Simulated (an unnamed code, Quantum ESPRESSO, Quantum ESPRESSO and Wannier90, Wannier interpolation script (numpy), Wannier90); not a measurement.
**AgPt: intrinsic spin Hall effect**

Wanted: a Wannier model of AgPt with spin–orbit coupling and its spin Hall conductivity.

Main program and level: Quantum ESPRESSO and Wannier90; PBE, plane waves, spinors with spin–orbit coupling; Wannier interpolation.

## 1. Set-up

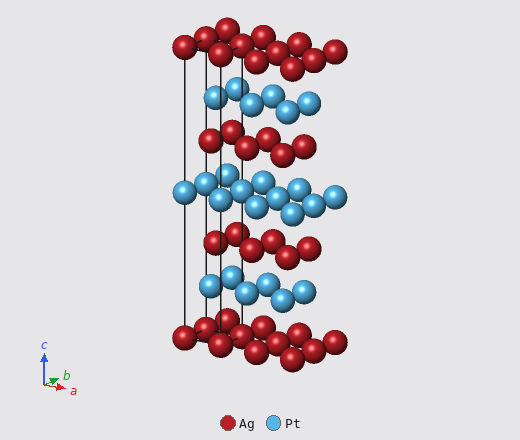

The starting structure, seen slightly off an axis (silver red, platinum blue). 3×2×1 cells are drawn. This picture shows the conventional cell, with its axes. Some periodic images of atoms are drawn too.

The cell is taken from the Materials Project. The cell comes from a database of computed structures and need not be a phase that has been made.

## 2. SCF on spinors

Without spin–orbit coupling the spin Hall conductivity of a non-magnetic crystal vanishes, so the run uses two-component states. It also sets the energy scale for the windows of the Wannier step.

The input, scf.in:

```
&control
  calculation = 'scf', prefix = 'w', outdir = './tmp', pseudo_dir = './pseudo'
/
&system
  ibrav = 0, nat = 2, ntyp = 2
  ecutwfc = 71
  occupations = 'smearing', smearing = 'fd', degauss = 0.003675
  nbnd = 55
  noncolin = .true., lspinorb = .true.
/
&electrons
  conv_thr = 1e-09, mixing_beta = 0.4, mixing_mode = 'plain', electron_maxstep = 100
/
CELL_PARAMETERS angstrom
 1.39767288 0.80694681 4.74649819
 -1.39767288 0.80694681 4.74649819
 0.00000000 -1.61389362 4.74649819
ATOMIC_SPECIES
 Ag 1.0 Ag.upf
 Pt 1.0 Pt.upf
ATOMIC_POSITIONS crystal
 Ag 0.00000000 0.00000000 0.00000000
 Pt 0.50000000 0.50000000 0.50000000
K_POINTS automatic
 9 9 9 0 0 0
```

Started as:

```
> OMP_NUM_THREADS=1 mpirun -n 2 pw.x -nk 2 -in scf.in > scf.out
```

What it wrote:

```text
[excerpt: banner, timings and solver notes left out]
Program PWSCF v.7.5 starts
     bravais-lattice index     =            0
     lattice parameter (alat)  =       9.4739  a.u.
     unit-cell volume          =     216.7562 (a.u.)^3
     number of atoms/cell      =            2
     number of atomic types    =            2
     number of electrons       =        37.00
     number of Kohn-Sham states=           55
     kinetic-energy cutoff     =      71.0000  Ry
     charge density cutoff     =     284.0000  Ry
     scf convergence threshold =      1.0E-09
     mixing beta               =       0.4000
     number of iterations used =            8  plain     mixing
     Exchange-correlation= PBE
                           (   1   4   3   4   0   0   0)
     Non magnetic calculation with spin-orbit
     celldm(1)=   9.473900  celldm(2)=   0.000000  celldm(3)=   0.000000
     celldm(4)=   0.000000  celldm(5)=   0.000000  celldm(6)=   0.000000
     crystal axes: (cart. coord. in units of alat)
               a(1) = (   0.278789   0.160959   0.946768 )
               a(2) = (  -0.278789   0.160959   0.946768 )
               a(3) = (   0.000000  -0.321918   0.946768 )
     reciprocal axes: (cart. coord. in units 2 pi/alat)
               b(1) = (  1.793471  1.035461  0.352075 )
               b(2) = ( -1.793471  1.035461  0.352075 )
               b(3) = (  0.000000 -2.070922  0.352075 )
     PseudoPot. # 1 for Ag read from file:
     ./pseudo/Ag.upf
     Pseudo is Norm-conserving + core correction, Zval = 19.0
     Generated using ONCVPSP code by D. R. Hamann
     PseudoPot. # 2 for Pt read from file:
     ./pseudo/Pt.upf
     Pseudo is Norm-conserving + core correction, Zval = 18.0
     Generated using ONCVPSP code by D. R. Hamann
     atomic species   valence    mass     pseudopotential
     Ag               19.00     1.00000     Ag( 1.00)
     Pt               18.00     1.00000     Pt( 1.00)
     12 Sym. Ops., with inversion, found
   Cartesian axes
     site n.     atom                  positions (alat units)
         1        Ag     tau(   1) = (   0.0000000   0.0000000   0.0000000  )
         2        Pt     tau(   2) = (   0.0000000   0.0000000   1.4201514  )
     number of k points=    85  Fermi-Dirac smearing, width (Ry)=  0.0037
                       cart. coord. in units 2pi/alat
        k(    1) = (   0.0000000   0.0000000   0.0000000), wk =   0.0013717
        k(    2) = (   0.0000000  -0.2301025   0.0391195), wk =   0.0082305
[... cut ...]
   -33.5890 -33.5890 -33.5522 -33.5522 -28.1771 -28.1771 -28.0631 -28.0631
    13.6143  13.6143  14.2622  14.2622  14.8431  14.8431  15.2593  15.2593
    15.7730  15.7730  16.3289  16.3289  16.4276  16.4276  16.6215  16.6215
    18.0921  18.0921  18.3253  18.3253  19.2310  19.2310  19.7482  19.7482
    31.7777  31.7777  32.2524  32.2524  33.9108  33.9108  35.9391  35.9391
    36.5946  36.5946  38.6380  38.6380  39.0766  39.0766  41.3858
          k = 0.0000 0.0000 0.4694 (  2166 PWs)   bands (ev):
   -77.8644 -77.8644 -71.6806 -71.6806 -43.0845 -43.0845 -38.6505 -38.6505
   -33.5611 -33.5611 -33.5163 -33.5163 -28.0576 -28.0576 -28.0490 -28.0490
    12.3543  12.3543  13.4953  13.4953  15.3003  15.3003  15.4836  15.4836
    15.7772  15.7772  16.3618  16.3618  16.3728  16.3728  16.6759  16.6759
    16.9319  16.9319  17.5952  17.5952  18.9753  18.9753  19.5693  19.5693
    30.5047  30.5047  32.9090  32.9090  35.9741  35.9741  37.7909  37.7909
    40.7871  40.7871  41.7681  41.7684  41.8743  41.8744  42.2117
          k =-0.0000 1.8408 0.1565 (  2173 PWs)   bands (ev):
   -77.8622 -77.8622 -71.6785 -71.6785 -43.0920 -43.0920 -38.6570 -38.6570
   -33.5650 -33.5650 -33.5305 -33.5305 -28.0865 -28.0865 -28.0584 -28.0584
    12.8036  12.8036  13.8073  13.8073  15.2338  15.2338  15.3147  15.3147
    15.7655  15.7655  15.9687  15.9687  16.4047  16.4047  16.7399  16.7399
    17.3327  17.3327  17.6991  17.6991  19.0485  19.0485  19.5975  19.5975
    31.3371  31.3371  32.5975  32.5975  36.0805  36.0805  37.1612  37.1612
    38.8217  38.8217  39.4874  39.4874  40.5905  40.5905  41.6946
     the Fermi energy is    20.1141 ev
!    total energy              =    -571.64214685 Ry
     estimated scf accuracy    <          7.7E-12 Ry
     smearing contrib. (-TS)   =      -0.00030318 Ry
     internal energy E=F+TS    =    -571.64184367 Ry
     The total energy is F=E-TS. E is the sum of the following terms:
     one-electron contribution =    -171.81214402 Ry
     hartree contribution      =     108.89597911 Ry
     xc contribution           =     -94.04430089 Ry
     ewald contribution        =    -414.68137788 Ry
     convergence has been achieved in  11 iterations
     XML data file, charge density, pseudopotentials, collected wavefunctions
     Called by init_run:
     Called by electrons:
     Called by c_bands:
     Called by *egterg:
     Called by h_psi:
                                        0.00s GPU  (    1659 calls)
     General routines
     Parallel routines
=------------------------------------------------------------------------------=
   JOB DONE.
=------------------------------------------------------------------------------=
=------------------------------------------------------------------------------=
   JOB DONE.
=------------------------------------------------------------------------------=
```

Run time: 12 min. Hardware: 2 MPI ranks of Intel Xeon at 2.70GHz, shared host; 24 min of CPU time.

Numbers from this step:

```
Fermi energy : 20.11 eV
```

The run, held to time reversal, converged; its Fermi energy lies at 20.11 eV on this program's zero.

## 3. Reference path

A path that lies mostly off the mesh serves as the test of the interpolation.

The input, bands.in:

```
&control
  calculation = 'bands', prefix = 'w', outdir = './tmp', pseudo_dir = './pseudo', verbosity = 'low'
/
&system
  ibrav = 0, nat = 2, ntyp = 2
  ecutwfc = 71
  occupations = 'smearing', smearing = 'fd', degauss = 0.003675
  nbnd = 55
  noncolin = .true., lspinorb = .true.
/
&electrons
  conv_thr = 1e-09, mixing_beta = 0.4, mixing_mode = 'plain', electron_maxstep = 100, diago_full_acc = .true.
/
CELL_PARAMETERS angstrom
 1.39767288 0.80694681 4.74649819
 -1.39767288 0.80694681 4.74649819
 0.00000000 -1.61389362 4.74649819
ATOMIC_SPECIES
 Ag 1.0 Ag.upf
 Pt 1.0 Pt.upf
ATOMIC_POSITIONS crystal
 Ag 0.00000000 0.00000000 0.00000000
 Pt 0.50000000 0.50000000 0.50000000
K_POINTS crystal_b
6
 0.00000000 0.00000000 0.00000000 10
 0.50000000 0.50000000 0.50000000 10
 0.81406466 0.18593534 0.50000000 10
 0.50000000 -0.18593534 0.18593534 10
 0.50000000 -0.00000000 0.00000000 10
 0.00000000 0.00000000 0.00000000 10
```

Started as:

```
> OMP_NUM_THREADS=1 mpirun -n 2 pw.x -nk 2 -in bands.in > bands.out
```

What it wrote:

```text
[excerpt: banner, timings and solver notes left out]
[banner, memory and clock lines left out]
     bravais-lattice index     =            0
     lattice parameter (alat)  =       9.4739  a.u.
     unit-cell volume          =     216.7562 (a.u.)^3
     number of atoms/cell      =            2
     number of atomic types    =            2
     number of electrons       =        37.00
     number of Kohn-Sham states=           55
     kinetic-energy cutoff     =      71.0000  Ry
     charge density cutoff     =     284.0000  Ry
     Exchange-correlation= PBE
[...]
-77.8645 -77.8645 -71.6807 -71.6807 -43.0849 -43.0849 -38.6504 -38.6504
   -33.5624 -33.5624 -33.5164 -33.5164 -28.0546 -28.0546 -28.0489 -28.0489
    11.2788  11.2788  13.5345  13.5345  15.2307  15.2307  15.5827  15.5827
    15.7822  15.7822  16.0208  16.0208  16.3944  16.3944  17.2480  17.2480
    17.8932  17.8932  19.1954  19.1954  19.5310  19.5310  19.8590  19.8590
    24.5702  24.5702  35.1755  35.1755  35.8788  35.8788  38.8178  38.8178
    39.3890  39.3890  39.6768  39.6768  40.4046  40.4046  40.8772
     XML data file, pseudopotentials, collected wavefunctions
                                        0.00s GPU  (     920 calls)
                                        0.00s GPU  (     920 calls)
```

Wall time 3.9 min (2 MPI ranks).

## 4. Non-self-consistent run

This interface needs every point of a uniform mesh, without symmetry, and many empty states for the outer window.

The input, nscf.in:

```
&control
  calculation = 'nscf', prefix = 'w', outdir = './tmp', pseudo_dir = './pseudo', verbosity = 'low'
/
&system
  ibrav = 0, nat = 2, ntyp = 2
  ecutwfc = 71
  occupations = 'smearing', smearing = 'fd', degauss = 0.003675
  nbnd = 90
  noncolin = .true., lspinorb = .true.
  nosym = .true., noinv = .true.
/
&electrons
  conv_thr = 1e-09, mixing_beta = 0.4, mixing_mode = 'plain', electron_maxstep = 100, diago_full_acc = .true.
/
CELL_PARAMETERS angstrom
 1.39767288 0.80694681 4.74649819
 -1.39767288 0.80694681 4.74649819
 0.00000000 -1.61389362 4.74649819
ATOMIC_SPECIES
 Ag 1.0 Ag.upf
 Pt 1.0 Pt.upf
ATOMIC_POSITIONS crystal
 Ag 0.00000000 0.00000000 0.00000000
 Pt 0.50000000 0.50000000 0.50000000
K_POINTS crystal
216
 0.0000000000 0.0000000000 0.0000000000 0.00462963
 0.0000000000 0.0000000000 0.1666666667 0.00462963
 0.0000000000 0.0000000000 0.3333333333 0.00462963
 ... (the rest of the uniform mesh)
```

Started as:

```
> OMP_NUM_THREADS=1 mpirun -n 2 pw.x -nk 2 -in nscf.in > nscf.out
```

What it wrote:

```text
[excerpt: banner, timings and solver notes left out]
[banner, memory and clock lines left out]
     bravais-lattice index     =            0
     lattice parameter (alat)  =       9.4739  a.u.
     unit-cell volume          =     216.7562 (a.u.)^3
     number of atoms/cell      =            2
     number of atomic types    =            2
     number of electrons       =        37.00
     number of Kohn-Sham states=           90
     kinetic-energy cutoff     =      71.0000  Ry
     charge density cutoff     =     284.0000  Ry
[...]
Dense  grid:    17485 G-vectors     FFT dimensions: (  54,  54,  54)
     The potential is recalculated from file :
     ./tmp/w.save/charge-density
     Starting wfcs are   40 randomized atomic wfcs +   50 random wfcs
     Band Structure Calculation
     End of band structure calculation
     Number of k-points >= 100: set verbosity='high' to print the bands.
     the Fermi energy is    19.8756 ev
     (compare with:    20.1141 eV, computed in scf)
     XML data file, pseudopotentials, collected wavefunctions
                                        0.00s GPU  (    3938 calls)
                                        0.00s GPU  (    3938 calls)
```

Elapsed: 29 min, on 2 MPI ranks; 58 min of CPU time.

## 5. The interface to Wannier90

Overlaps between neighbouring points give spreads and the position operator; the spin matrices serve the spin current.

The input, pw2wan.in:

```
&inputpp
  outdir = './tmp', prefix = 'w', seedname = 'w'
  write_mmn = .true., write_amn = .true., write_spn = .true., spn_formatted = .true.
/
```

Started as:

```
> OMP_NUM_THREADS=1 mpirun -n 2 pw2wannier90.x -in pw2wan.in > pw2wannier90.out
```

What it wrote:

```text
[excerpt: banner, timings and solver notes left out]
[banner, memory and clock lines left out]
     Reading nscf_save data
     ./tmp/w.save/
     IMPORTANT: XC functional enforced from input :
     Exchange-correlation= PBE
                           (   1   4   3   4   0   0   0)
     Any further DFT definition will be discarded
     Please, verify this is what you really want
     Reading collected, re-writing distributed wavefunctions
      Spin CASE ( non-collinear )
  Wannier mode is: standalone
  -----------------
  *** Reading nnkp
  -----------------
[...]
0.000000    0.000000    0.000000  1  1  1    1.000000
[... cut ...]
  *** Compute  A projections
  Number of local k points =      216
  AMN calculated
  ---------------
  *** Compute  M
  ---------------
  Number of local k points =      216
  MMN calculated
  ------------------
  *** Compute  Spin
  ------------------
  Number of local k points =      216
  SPIN calculated
  *** Orbital terms are not computed
  *** SHC terms are not computed
  ----------------
  *** Write bands
  ----------------
  *** Plot info is not printed
  *** Parity info is not printed
  ------------
  *** Stop pp
  ------------
     Internal routines:
     Internal routines:
```

Run time: 2.7 min. Hardware: 2 MPI ranks.

## 6. Wannier90

The subspace is chosen for smoothness across the zone with the frozen states kept; with no localisation steps the functions are the projections of the trial orbitals on that subspace.

The input, w.win:

```
num_wann = 36
num_bands = 74
exclude_bands = 1-16
dis_win_max = 60.61
dis_froz_max = 23.11
dis_num_iter = 100
dis_conv_tol = 1e-7
dis_mix_ratio = 0.8
num_iter = 0
conv_tol = 1e-6
conv_window = 4
num_print_cycles = 50
guiding_centres = true
spinors = true
spn_formatted = true
write_u_matrices = true
begin projections
f=0.000000,0.000000,0.000000:s;p;d
f=0.500000,0.500000,0.500000:s;p;d
end projections
begin unit_cell_cart
ang
 1.39767288 0.80694681 4.74649819
 -1.39767288 0.80694681 4.74649819
 0.00000000 -1.61389362 4.74649819
end unit_cell_cart
begin atoms_frac
Ag 0.00000000 0.00000000 0.00000000
Pt 0.50000000 0.50000000 0.50000000
end atoms_frac
mp_grid = 6 6 6
begin kpoints
 0.0000000000 0.0000000000 0.0000000000
 0.0000000000 0.0000000000 0.1666666667
 0.0000000000 0.0000000000 0.3333333333
 ... (the rest of the uniform mesh)
end kpoints
```

Started as:

```
> OMP_NUM_THREADS=1 mpirun -n 2 wannier90.x w > wannier90.out
```

What it wrote:

```text
[excerpt: banners, tables of k-points and intermediate centres left out]
                                    SYSTEM
                                    ------
                              Lattice Vectors (Ang)
                    a_1     1.397673   0.806947   4.746498
                    a_2    -1.397673   0.806947   4.746498
                    a_3     0.000000  -1.613894   4.746498
                   Unit Cell Volume:      32.11996  (Ang^3)
                        Reciprocal-Space Vectors (Ang^-1)
                    b_1     2.247731   1.297728   0.441251
                    b_2    -2.247731   1.297728   0.441251
                    b_3    -0.000000  -2.595456   0.441251
 *----------------------------------------------------------------------------*
 |   Site       Fractional Coordinate          Cartesian Coordinate (Ang)     |
 +----------------------------------------------------------------------------+
 | ag   1   0.00000   0.00000   0.00000   |    0.00000   0.00000   0.00000    |
 | pt   1   0.50000   0.50000   0.50000   |    0.00000   0.00000   7.11975    |
 *----------------------------------------------------------------------------*
                                ------------
                                K-POINT GRID
[... cut ...]
  WF centre and spread   18  ( -0.000000,  0.000000,  0.000000 )     0.65568873
  WF centre and spread   19  ( -0.000000, -0.000000,  7.119747 )     1.99427739
  WF centre and spread   20  (  0.000000,  0.000000,  7.119747 )     1.99427739
  WF centre and spread   21  ( -0.000000,  0.000000,  7.119747 )     2.22787770
  WF centre and spread   22  ( -0.000000, -0.000000,  7.119747 )     2.22787770
  WF centre and spread   23  (  0.000000, -0.000000,  7.119747 )     2.15326433
  WF centre and spread   24  (  0.000000,  0.000000,  7.119747 )     2.15326433
  WF centre and spread   25  ( -0.000000, -0.000000,  7.119747 )     2.15326856
  WF centre and spread   26  ( -0.000000, -0.000000,  7.119747 )     2.15326856
  WF centre and spread   27  (  0.000000,  0.000000,  7.119747 )     0.84372537
  WF centre and spread   28  (  0.000000, -0.000000,  7.119747 )     0.84372537
  WF centre and spread   29  ( -0.000000, -0.000000,  7.119747 )     0.87490444
  WF centre and spread   30  ( -0.000000, -0.000000,  7.119747 )     0.87490444
  WF centre and spread   31  (  0.000000, -0.000000,  7.119747 )     0.87490448
  WF centre and spread   32  (  0.000000,  0.000000,  7.119747 )     0.87490448
  WF centre and spread   33  (  0.000000,  0.000000,  7.119747 )     0.82666273
  WF centre and spread   34  (  0.000000, -0.000000,  7.119747 )     0.82666273
  WF centre and spread   35  ( -0.000000, -0.000000,  7.119747 )     0.82666274
  WF centre and spread   36  ( -0.000000,  0.000000,  7.119747 )     0.82666274
  Sum of centres and spreads (  0.000000, -0.000000,128.155451 )    47.87828430
         Spreads (Ang^2)       Omega I      =    27.456306470
        ================       Omega D      =     0.000795704
                               Omega OD     =    20.421181759
    Final Spread (Ang^2)       Omega Total  =    47.878283933
 Writing checkpoint file w.chk... done
 *---------------------------------------------------------------------------*
 |                               PLOTTING                                    |
 *---------------------------------------------------------------------------*
 *===========================================================================*
 *===========================================================================*
 All done: wannier90 exiting
```

Wannier90's subspace iteration was stopped at its cap, which is common practice; the check of the interpolation is the first test of the model.

Read from the output:

```yaml
gauge_invariant_spread: 27.46 Å²
diagonal_spread: 7.96e-4 Å²
off_diagonal_spread: 20.42 Å²
total_spread: 47.88 Å²
```

(Continued in part 2 of 2.)

[Logs and program files are shortened in this print: banners, set-up blocks, solver, clock and traceback lines can be left out without a mark of their own.]

[Logs are printed without paths, hosts, clocks, repeated set-up lines and the standing remarks that a program may print on its own settings, such as how far it seeks lower states.]

[Hosts, paths, dates, database ids (printed as entryN), source tags and the programs' standing remarks are cut or masked in the printed files.]

[Where a cell is said to come from a database of computed structures, the database is the Materials Project.]

[Lattice constants of own cells that a recipe calls measured were typed without a cited source.]
